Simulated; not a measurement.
# CO on Cu (Copper) (311), part 3 of 4

This session takes Cu (Copper) and sets out to prepare the clean (311) slab, then find where and how strongly CO adsorbs.

DFT PBE+D3(BJ), scalar-relativistic, plane waves, PAW. Earlier steps stand in the parts before.

## Step 5: CO put at a hollow (nearest Cu) site

The input, input.yaml:

```yaml
crystal:
  lattice:
    - [5.0393683997, 0.0, 0.0]
    - [-2.5196841998, 8.356847081, 0.0]
    - [0.0, 0.0, 26.5963817167]
  atoms:
    - { symbol: Cu, position: [0.1363636363, 0.7727272727, 0.3195923449] }
    - { symbol: Cu, position: [0.1363636364, 0.2727272727, 0.3195923449] }
    - { symbol: Cu, position: [0.6363636364, 0.7727272727, 0.3195923449] }
    - { symbol: Cu, position: [0.6363636364, 0.2727272727, 0.3195923449] }
    - { symbol: Cu, position: [0.2727272728, 0.5454545455, 0.3599887028] }
    - { symbol: Cu, position: [0.2727272728, 0.0454545455, 0.3599887028] }
    - { symbol: Cu, position: [0.7727272728, 0.5454545455, 0.3599887028] }
    - { symbol: Cu, position: [0.7727272728, 0.0454545455, 0.3599887028] }
    - { symbol: Cu, position: [0.4090909091, 0.3181818182, 0.4003850606] }
    - { symbol: Cu, position: [0.4090909091, 0.8181818182, 0.4003850606] }
    - { symbol: Cu, position: [0.9090909091, 0.3181818182, 0.4003850606] }
    - { symbol: Cu, position: [0.9090909091, 0.8181818182, 0.4003850606] }
    - { symbol: Cu, position: [0.5445859952, 0.088847554, 0.4419886877] }
    - { symbol: Cu, position: [0.5445859952, 0.588847554, 0.4419886877] }
    - { symbol: Cu, position: [0.0445859952, 0.088847554, 0.4419886877] }
    - { symbol: Cu, position: [0.0445859952, 0.588847554, 0.4419886877] }
    - { symbol: Cu, position: [0.6795283051, 0.8584726158, 0.4819149877] }
    - { symbol: Cu, position: [0.6795283051, 0.3584726158, 0.4819149877] }
    - { symbol: Cu, position: [0.1795283051, 0.8584726158, 0.4819149877] }
    - { symbol: Cu, position: [0.1795283051, 0.3584726158, 0.4819149877] }
    - { symbol: Cu, position: [0.8166775967, 0.632592163, 0.5248654101] }
    - { symbol: Cu, position: [0.8166775967, 0.132592163, 0.5248654101] }
    - { symbol: Cu, position: [0.3166775967, 0.632592163, 0.5248654101] }
    - { symbol: Cu, position: [0.3166775967, 0.132592163, 0.5248654101] }
    - { symbol: Cu, position: [0.9528020736, 0.4043976075, 0.5609185824] }
    - { symbol: Cu, position: [0.9528020736, 0.9043976075, 0.5609185824] }
    - { symbol: Cu, position: [0.4528020736, 0.4043976075, 0.5609185824] }
    - { symbol: Cu, position: [0.4528020736, 0.9043976075, 0.5609185824] }
    - { symbol: C, position: [0.028719089, 0.5565273112, 0.6255890334] }
    - { symbol: O, position: [0.028719089, 0.5565273112, 0.6688279977] }
basis:
  ecutwfc: 420
kpoints:
  mp_grid: { grid: [6, 4, 1] }
hamiltonian:
  xc: pbe
  dispersion: d3bj
scf:
  occupations: { method: gaussian, width: 0.1 }
output:
  forces: true
  eigenvalues: true
  write_density: true
  write_potential: true
  elf: true
  volumetric_format: npy
relax:
  adjacent_minimum: "off"
  f_tol: 0.03
  max_steps: 70
  constraints: [{ sites: [0, 1, 2, 3, 4, 5, 6, 7, 8, 9, 10, 11] }]
efield:
  axis: 3
  dipole_correction: true
```

Command:

```bash
$ dft run input.yaml --threads 8 --pin off --max-ram 22528MiB --backend cpu --events-out ev --progress --plain --runs-dir out
```

What it wrote:

```text
Warning: RAYON_NUM_THREADS=8 ignored (pool sized by the plan → 8); use --threads N
Engine: dft, aarch64-unknown-linux-gnu
Pseudopotentials: kind: paw
Pseudopotential: Cu, paw, valence charge 19, recommended cutoff 420 eV (normal), Cu.paw
Pseudopotential: C, paw, valence charge 4, recommended cutoff 420 eV (normal), C.paw
Pseudopotential: O, paw, valence charge 6, recommended cutoff 420 eV (normal), O.paw
Functional definition: PBE
  parameter kappa = 0.804
  parameter beta = 0.06672455060314922
  exchange = pbe_x(kappa = kappa, mu = beta*pi^2/3)
  correlation = pbe_c(beta = beta)
Crystal: 30 atoms, lattice volume = 1120.060 Å³
Basis set: ecut = 420 eV, 21963 PW (Γ), exchange–correlation on 72×120×360 points (8 copies of the dense FFT grid, shifted against one another)
Bands: 326, of which v1, the nominal top of the filled ones, is band 271 counted from 1 (270 counted from 0)
Symmetry: 1 space group operations
Space group: P1 (ITA 1), of the structure as read, at distance tolerance 1.0e-4 Å
k-points: 14 of 24 (time reversal used)
Non-local potential: Cu, projectors of the file, l = 0: 3, l = 1: 2, l = 2: 3, l = 3: 1
Non-local potential: C, projectors of the file, l = 0: 2, l = 1: 2, l = 2: 1
Non-local potential: O, projectors of the file, l = 0: 2, l = 1: 2, l = 2: 1
PAW form: soft (Blöchl's): semilocal exchange-correlation on the pseudo side does not see the compensation charge
PAW one-centre angular grid: Cu, 590 points (default); XC on 64 Gauss nodes
PAW one-centre angular grid: C, 110 points (default); XC on 64 Gauss nodes
PAW one-centre angular grid: O, 110 points (default); XC on 64 Gauss nodes
Initial density: superposition of atomic densities (neutral atoms: chi_scale 0, normalization atom), corrected by the library's trained network
Initial wavefunctions: pseudopotential atomic-orbital guess
Functional: x = pbe(κ = 0.804, μ = 0.2195149727645171), c = pbe(β = 0.06672455060314922)
SCF iter   1: F=—  HF=-186325.304855 eV  |F-HF|=—  |Δ(HF+E_count)|=         —  Δρ=2.81e-3  dr2=3.69e-1  ethr=1.77e-3  p=-0.160 e·Å  D=-2.58e-2 V/Å  ΔV_dip=0.69 eV  dr2_dipole=1.29e-1  V_vac-E_F(+/−)=4.92/4.23 eV  ⟨swp⟩=7.8  Hψ=19448  notcnv=0  defer=366
efield: sawtooth ramp at fractional position 0.9442 (placed from the atoms, in the widest stretch of the axis that holds none; the zero of the levels goes with the place), width 0.1000; the density the first Hamiltonian is built on has a dipole p = -0.160 e·Å; the dipole correction subtracts the counter field D = -2.58e-2 V/Å, which shifts the + side's vacuum level by +0.69 eV against the − side's; the planar-averaged density in the ramp window peaks in size at 1.3e-5 e/Å³
preconditioner: auto → LDOS  [metal: Δε(μ)=0.023 eV  Ē_g=8.133 eV  σ=0.100 eV  W_gap=0.13  n_scr=262 (ndim 8)  ℏωp=19.8 eV  f_vac=0.645  D(μ)=11.65/eV (n_scr^D=40)  β→1.0]
SCF iter   2: F=—  HF=-186325.354759 eV  |F-HF|=—  |Δ(HF+E_count)|=   4.99e-2  Δρ=4.75e-3  dr2=1.52e-1  ethr=6.80e-5  p=-0.034 e·Å  D=-5.56e-3 V/Å  ΔV_dip=0.15 eV  dr2_dipole=4.03e-6  V_vac-E_F(+/−)=4.54/4.40 eV  ⟨swp⟩=2.0  Hψ=7540  notcnv=0  defer=611
SCF iter   3: F=—  HF=-186325.326852 eV  |F-HF|=—  |Δ(HF+E_count)|=   2.79e-2  Δρ=1.53e-3  dr2=1.58e-2  ethr=2.80e-5  p=-0.040 e·Å  D=-6.38e-3 V/Å  ΔV_dip=0.17 eV  dr2_dipole=7.94e-4  V_vac-E_F(+/−)=4.57/4.40 eV  ⟨swp⟩=2.0  Hψ=6740  notcnv=0  defer=611
SCF iter   4: F=—  HF=-186325.323819 eV  |F-HF|=—  |Δ(HF+E_count)|=   3.03e-3  Δρ=4.34e-4  dr2=3.08e-3  ethr=2.91e-6  p=-0.034 e·Å  D=-5.43e-3 V/Å  ΔV_dip=0.14 eV  dr2_dipole=3.05e-4  V_vac-E_F(+/−)=4.54/4.39 eV  ⟨swp⟩=3.4  Hψ=8598  notcnv=0  defer=611
SCF iter   5: F=—  HF=-186325.324047 eV  |F-HF|=—  |Δ(HF+E_count)|=   2.28e-4  Δρ=3.77e-4  dr2=1.44e-3  ethr=5.69e-7  p=-0.030 e·Å  D=-4.78e-3 V/Å  ΔV_dip=0.13 eV  dr2_dipole=6.20e-5  V_vac-E_F(+/−)=4.53/4.40 eV  ⟨swp⟩=2.0  Hψ=6853  notcnv=0  defer=611
SCF iter   6: F=—  HF=-186325.324006 eV  |F-HF|=—  |Δ(HF+E_count)|=   4.16e-5  Δρ=9.54e-5  dr2=1.60e-4  ethr=2.66e-7  p=-0.027 e·Å  D=-4.42e-3 V/Å  ΔV_dip=0.12 eV  dr2_dipole=1.44e-7  V_vac-E_F(+/−)=4.53/4.41 eV  ⟨swp⟩=2.1  Hψ=6123  notcnv=0  defer=575
SCF iter   7: F=—  HF=-186325.324066 eV  |F-HF|=—  |Δ(HF+E_count)|=   6.07e-5  Δρ=8.28e-5  dr2=6.77e-5  ethr=2.96e-8  p=-0.027 e·Å  D=-4.44e-3 V/Å  ΔV_dip=0.12 eV  dr2_dipole=4.94e-7  V_vac-E_F(+/−)=4.53/4.41 eV  ⟨swp⟩=2.1  Hψ=6119  notcnv=0  defer=569
SCF iter   8: F=-186325.324080 eV  HF=-186325.324075 eV  |F-HF|=4.52e-6  |Δ(HF+E_count)|=   9.11e-6  Δρ=2.37e-5  dr2=7.38e-6  ethr=4.15e-9  p=-0.028 e·Å  D=-4.45e-3 V/Å  ΔV_dip=0.12 eV  dr2_dipole=1.02e-11  V_vac-E_F(+/−)=4.53/4.41 eV  ⟨swp⟩=26.2  Hψ=49893  notcnv=0
SCF 1 converged in 8 iterations: F = -186325.324080 eV  dr2 = 7.38e-6
relax step   1: F+E_penalty+E_count = -186325.32407988 eV  Δ(F+E_penalty+E_count) = +0.000e0 eV  max|allowed force component| = 1.046e0 eV/Å  Δτ_max = 0.0000 Å  (8 SCF iters, dr2 threshold 2.25e-5 eV, accepted)
[... from here on, the SCF cycles and remarks between the steps are left out, and one step in 2 is shown ...]
relax step   2: F+E_penalty+E_count = -186325.46405984 eV  Δ(F+E_penalty+E_count) = -1.400e-1 eV  max|allowed force component| = 1.062e0 eV/Å  Δτ_max = 0.0950 Å  (7 SCF iters, dr2 threshold 6.84e-5 eV, accepted)
relax step   4: F+E_penalty+E_count = -186325.79201749 eV  Δ(F+E_penalty+E_count) = -9.242e-2 eV  max|allowed force component| = 1.014e0 eV/Å  Δτ_max = 0.2000 Å  (7 SCF iters, dr2 threshold 1.00e-4 eV, accepted)
relax step   6: F+E_penalty+E_count = -186325.86192319 eV  Δ(F+E_penalty+E_count) = -2.997e-2 eV  max|allowed force component| = 2.329e-2 eV/Å  Δτ_max = 0.2000 Å  (6 SCF iters, dr2 threshold 7.54e-5 eV, accepted)
relax step   8: F+E_penalty+E_count = -186325.86551566 eV  Δ(F+E_penalty+E_count) = -3.558e-3 eV  max|allowed force component| = 9.486e-2 eV/Å  Δτ_max = 0.1569 Å  (9 SCF iters, accepted)
relax step  10: F+E_penalty+E_count = -186325.87027504 eV  Δ(F+E_penalty+E_count) = -2.273e-3 eV  max|allowed force component| = 2.583e-1 eV/Å  Δτ_max = 0.1161 Å  (6 SCF iters, dr2 threshold 1.00e-4 eV, accepted)
relax step  12: F+E_penalty+E_count = -186325.87276807 eV  Δ(F+E_penalty+E_count) = -7.999e-4 eV  max|allowed force component| = 2.148e-1 eV/Å  Δτ_max = 0.1342 Å  (8 SCF iters, dr2 threshold 8.08e-6 eV, accepted)
relax step  14: F+E_penalty+E_count = -186325.87332677 eV  Δ(F+E_penalty+E_count) = -2.526e-4 eV  max|allowed force component| = 5.207e-2 eV/Å  Δτ_max = 0.0470 Å  (5 SCF iters, dr2 threshold 1.34e-5 eV, accepted)
relax step  16: F+E_penalty+E_count = -186325.87344803 eV  Δ(F+E_penalty+E_count) = -3.537e-5 eV  max|allowed force component| = 3.448e-2 eV/Å  Δτ_max = 0.0505 Å  (8 SCF iters, accepted)
relax step  18: F+E_penalty+E_count = -186325.87350048 eV  Δ(F+E_penalty+E_count) = -3.512e-5 eV  max|allowed force component| = 1.761e-2 eV/Å  Δτ_max = 0.0331 Å  (7 SCF iters, accepted)
WARN: The output density's exchange-correlation potential varies sharply where the density is thin. Do not read a vacuum level from v_tot or v_xc, or from such a field of the output density. On a cell that repeats whose density bears no net charge and no dipole along the vacuum's axis use v_es (v_loc + v_h of the components); under efield.dipole_correction with no amplitude use v_es + v_field, which holds any external_charges[].barrier, or the levels of the report's work_function block, which leave it out; under a non-zero efield.amplitude the vacuum is tilted and has no level; on a cell that repeats and bears such a dipole with no correction it is tilted too, and efield.dipole_correction with no amplitude gives each side of its ramp a level where efield: is served; in a cell that repeats whose density bears a net charge (total_charge, or a fill off its count) it is curved and has none; of a slab under crystal.periodic whose density bears no net charge use v_es, which has a level on each side, short of where the two are joined; of another it falls or rises all the way out and has none; of a slab beside external_charges read slab_vacuum_level instead, which it has where they leave it neutral. The grid or the basis barely resolves most such structure, and the values can differ between equally converged runs; as a rule a tighter scf.convergence.dr2_threshold does not remove it. Where the density itself ripples (under the LDA too) a higher basis.ecutwfc lessens it. The files hold the spikes' plane waves up to the density's cutoff. Files: v_tot_of_output_density and the like, and their columns of v_z.tsv (output.write_potential); v_xc_of_output_density and the like, and their columns of v_comp_z.tsv (output.write_potential_components). Measured: with its Gaussian average of σ = 0.25 Å subtracted twice, the exchange-correlation potential is over 0.1 eV at 599 of the grid points where the equally averaged density (valence and model cores) is under 1e-3 e/Å³, and 0.799 eV at the most among them, at an averaged density of 8.7e-4 e/Å³. The input density's (outcome.potential() and, of a run that writes arrays, v_tot and v_xc) is over 0.1 eV, so measured, at 624 points of its own thin density, 0.800 eV at the most. See output.write_potential in the manual, Limitations
SCF converged after 7 iterations
Free energy (F): -186325.873500 eV
Harris-Foulkes:  -186325.873500 eV  (|F-HF|=1.16e-7)
Internal energy: -186325.816676 eV  (E = F + TS)
E sigma→0 (E₀):  -186325.845088 eV
Entropy (-TS):   -0.056824 eV (-1.894 meV/atom)
Fermi energy:    2.007172 eV
Dipole field:    D = -0.006707 V/Å  (p = -0.041517 e·Å, saw-weighted, corrected)
Work function:   Φ+ = 4.5895 eV   Φ− = 4.4111 eV
Levels:          The Fermi level and band energies are counted from a zero that moves with the ramp; work functions are not
--- Per-component energies (eV) ---
  E_band       = -17958.524147
  E_kinetic    = 8654.840311
  E_local      = -1504412.063312  (includes V_loc(G=0)·N_el)
  E_nonlocal   = 11022.596042
  E_hartree    = 741446.144245
  E_xc         = -2613.817387
  E_vxc        = -3367.840425  (∫ρ·V_xc dr)
  E_paw        = -46844.672726  (= ΣΔE_a)
  E_vpaw       = -12743.683870  (= ΣTr[D̂ρ^β])
  E_aug_tail   = 0.009673  (compensation charges beyond the density's cutoff)
  E_efield     = 0.000139  (sawtooth field / dipole correction)
  E_vefield    = -4.718090  (∫n·V_field dr)
  E_ewald      = 606433.266354
  E_disp       = -12.120016  (pairwise vdW)
  E_smearing   = -0.056824  (= −TS)
  E_closure    = -0.000000  (closes the sum)
  Σ components = -186325.873500   (vs F -186325.873500, Δ=0.00e0)
--- Forces (eV/Å), atoms counted from 1 ---
  atom   1  Cu    -0.00476052     0.01904288     0.29061182
  atom   2  Cu    -0.04136794    -0.01442632     0.31456185
  atom   3  Cu    -0.00057180     0.02580101     0.29713179
  atom   4  Cu     0.03603478    -0.01464388     0.31502785
  atom   5  Cu    -0.03465971     0.01531315    -0.24562388
  atom   6  Cu    -0.00223732    -0.02278537    -0.30355533
  atom   7  Cu     0.03762027     0.01385599    -0.24850870
  atom   8  Cu     0.00117888     0.00933220    -0.27410661
  atom   9  Cu    -0.00366516     0.01604907     0.02769697
  atom  10  Cu    -0.01141810    -0.02346243    -0.04824192
  atom  11  Cu     0.00840484    -0.00042103    -0.07608505
  atom  12  Cu     0.01658678    -0.02339327    -0.04933780
  atom  13  Cu    -0.00000783    -0.00003512     0.00014149
  atom  14  Cu     0.00004658    -0.00012445     0.00004621
  atom  15  Cu     0.00002423    -0.00001368    -0.00026457
  atom  16  Cu    -0.00003581    -0.00047400     0.00060004
  atom  17  Cu    -0.00008613    -0.00035954    -0.00011834
  atom  18  Cu     0.00022588     0.00035389    -0.00036095
  atom  19  Cu     0.00008254     0.00007230    -0.00000023
  atom  20  Cu    -0.00091618     0.00054646     0.00166708
  atom  21  Cu     0.00019841    -0.00032641    -0.00049193
  atom  22  Cu     0.00005061     0.00067352    -0.00067423
  atom  23  Cu    -0.00022854    -0.00123715     0.00057057
  atom  24  Cu    -0.00023842     0.00072870     0.00067941
  atom  25  Cu     0.00175280    -0.00078768     0.00025554
  atom  26  Cu     0.00002435     0.00026854     0.00013961
  atom  27  Cu     0.00010531     0.00057444    -0.00078101
  atom  28  Cu    -0.00012826     0.00022660     0.00008825
  atom  29  C     -0.00098422    -0.00197676    -0.01761465
  atom  30  O     -0.00098630     0.00163130     0.01657442
  max |Σ_I F_I| component: 4.40e-5 eV/Å
--- Band table (eV; the first three rows and the last of 14) ---
[... 4 lines left out ...]
--- Relaxed structure (18 steps of the walk, 18 accepted, 0 SCFs on fresh bases) ---
  F+E_penalty+E_count = -186325.87350048 eV   max|allowed force component| = 1.761e-2 eV/Å
  atoms:
    - { symbol: Cu, position: [0.13636363629999998, 0.7727272726999999, 0.31959234489999994] }
    - { symbol: Cu, position: [0.1363636364, 0.2727272727, 0.31959234489999994] }
    - { symbol: Cu, position: [0.6363636363999999, 0.7727272726999999, 0.31959234489999994] }
    - { symbol: Cu, position: [0.6363636364, 0.2727272727, 0.31959234489999994] }
    - { symbol: Cu, position: [0.2727272727999999, 0.5454545454999999, 0.35998870279999995] }
    - { symbol: Cu, position: [0.2727272727999999, 0.04545454549999999, 0.35998870279999995] }
    - { symbol: Cu, position: [0.7727272727999999, 0.5454545454999999, 0.35998870279999995] }
    - { symbol: Cu, position: [0.7727272727999999, 0.04545454549999999, 0.35998870279999995] }
    - { symbol: Cu, position: [0.4090909090999999, 0.3181818182, 0.40038506059999995] }
    - { symbol: Cu, position: [0.40909090909999996, 0.8181818181999999, 0.40038506059999995] }
    - { symbol: Cu, position: [0.9090909090999999, 0.3181818182, 0.40038506059999995] }
    - { symbol: Cu, position: [0.9090909091, 0.8181818181999999, 0.40038506059999995] }
    - { symbol: Cu, position: [0.5443089443884745, 0.08921352023412206, 0.44186110002592704] }
    - { symbol: Cu, position: [0.5441530551108129, 0.587977574159623, 0.44162848379484343] }
    - { symbol: Cu, position: [0.04536798631255689, 0.08925501713966262, 0.4418407034039603] }
    - { symbol: Cu, position: [0.044403630283592926, 0.5883776649173541, 0.44216430594024064] }
    - { symbol: Cu, position: [0.6795579731368224, 0.8583760351771956, 0.4815220624676259] }
    - { symbol: Cu, position: [0.6820158677279275, 0.35835011547714973, 0.48252681740321685] }
    - { symbol: Cu, position: [0.17996926638204921, 0.8589836171706634, 0.4817651171749441] }
    - { symbol: Cu, position: [0.17708262275154876, 0.35832689141238844, 0.4826503251981301] }
    - { symbol: Cu, position: [0.8168529164747429, 0.6331591816145993, 0.5241005880668177] }
    - { symbol: Cu, position: [0.815714914427533, 0.13051627333821655, 0.5243676031475186] }
    - { symbol: Cu, position: [0.31730003513742744, 0.6329713075620356, 0.5241981462518] }
    - { symbol: Cu, position: [0.3168586208842042, 0.13256449598995862, 0.5247562437735029] }
    - { symbol: Cu, position: [0.9528588090890291, 0.40264080334892216, 0.5635813010348742] }
    - { symbol: Cu, position: [0.9529838417055522, 0.9042301371443603, 0.5608192658348945] }
    - { symbol: Cu, position: [0.45338555703965355, 0.4042925628056992, 0.5609679052837006] }
    - { symbol: Cu, position: [0.4529100530274, 0.9041215494256931, 0.5608575613127476] }
    - { symbol: C, position: [-0.061024291509203105, 0.4029727151302442, 0.6323087221130059] }
    - { symbol: O, position: [-0.06920654746069307, 0.4038259359129691, 0.6754324004025877] }
```

Wall time 54 min (8 threads of Arm Neoverse V1, shared host); peak memory 13 GiB.

The steps of the relaxation:

```
step  E - E(step 1) (eV/cell)  largest force component (eV/Å)
   1                   0.0000                          1.0464
   2                  -0.1400                          1.0622
   3                  -0.3755                          2.6325
   4                  -0.4679                          1.0141
   5                  -0.5079                          0.7131
   6                  -0.5378                          0.0233
   7                  -0.5379                          0.0239
   8                  -0.5414                          0.0949
   9                  -0.5439                          0.4469
  10                  -0.5462                          0.2583
  11                  -0.5479                          0.1555
  12                  -0.5487                          0.2148
  13                  -0.5490                          0.1578
  14                  -0.5492                          0.0521
  15                  -0.5493                          0.0168
  16                  -0.5494                          0.0345
  17                  -0.5494                          0.0056
  18                  -0.5494                          0.0176
```

Step 1 is the start.

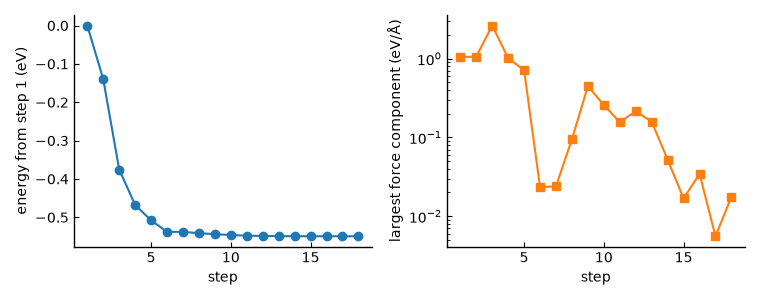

Energy and largest force along the relaxation.

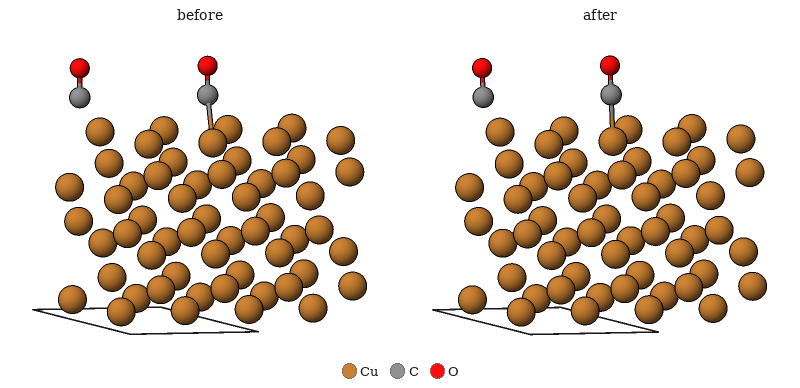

The structure before (left) and after (right) the relaxation, drawn at the same scale.

Read from this run: work function 4.59 eV (top face), 4.41 eV (bottom face); dipole along +c -0.042 e·Å per cell.

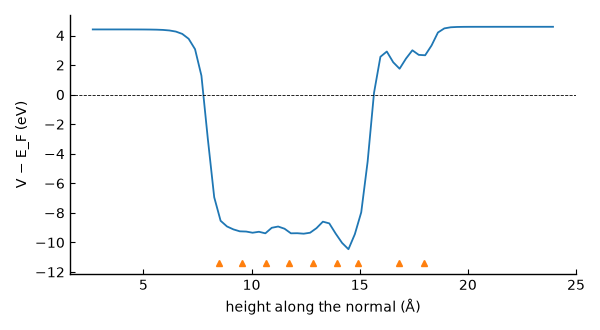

Plane-averaged electrostatic potential energy of an electron across the slab, counted from the Fermi level; triangles mark the atomic planes. The flat parts are the vacuum levels.

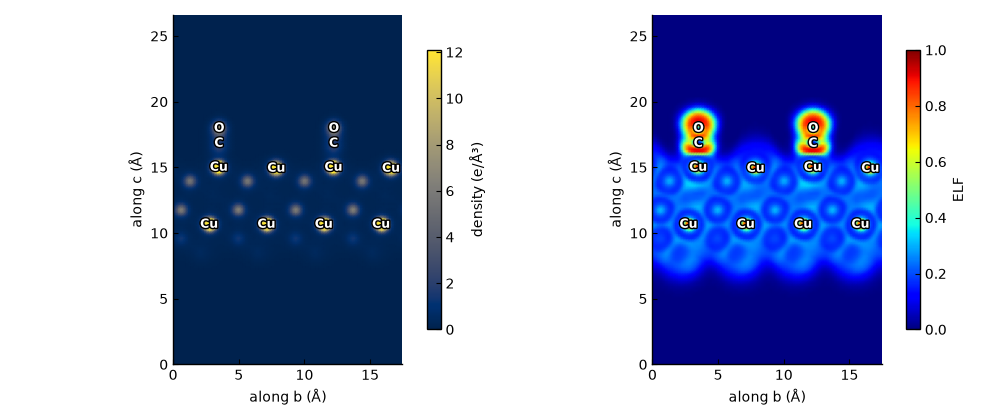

Density (left) and ELF (right) in a lattice plane of the grid's cell (edges 8.73 and 26.60 Å, at 0.931 of the third edge), which holds Cu and C and O. Only atoms in the plane are labelled; the density scale stops at 12.09 e/Å³. Both are smooth fields of the valence electrons: close to the nuclei they are not physical.

The highest ELF values outside the cores: 0.91 beside O, off the lines to its neighbours, 0.6 Å from O; 0.91 beside C, off the lines to its neighbours, 0.5 Å from C; 0.85 on the O–C line, 0.6 Å from O.

(Continued in part 4 of 4.)
